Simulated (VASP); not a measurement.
# Electron bands of MoSe₂, by element

MoSe₂ (space group P6₃/mmc, No. 194), with a = 3.288 Å and c = 12.900 Å. Computed with PBE in VASP (a plane-wave cutoff of 370 eV and 6 × 6 × 2 k-points). The size of the dots shows how much of each state lies on each element, as shares of the weight projected on atoms.

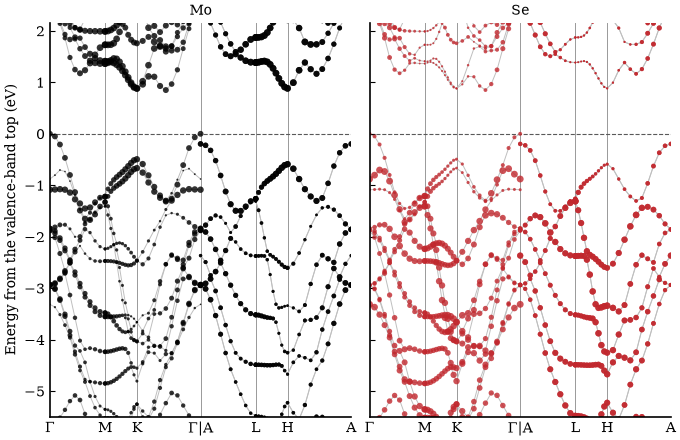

At the valence-band top, at Γ, 69 % of the weight lies on Mo and 31 % on Se. At the conduction-band bottom, between K and Γ (about 45 % of the way from K), 71 % of the weight lies on Mo and 29 % on Se. Along this path the valence-band top lies at Γ and the conduction-band bottom between K and Γ (about 45 % of the way from K). The gap between them is 0.85 eV and indirect; the smallest vertical gap is 1.37 eV, at K. PBE as a rule gives too small a gap, so the measured one is probably larger. The run leaves out spin–orbit coupling, which splits some of these bands by up to a few tenths of an eV.

The run (VASP, SCF and bands, PBE, MoSe2, 6 atoms, k-mesh 6×6×2, cutoff 370 eV) took 35 s on 8 MPI ranks of Intel Xeon Platinum 8559C (Emerald Rapids), shared host.
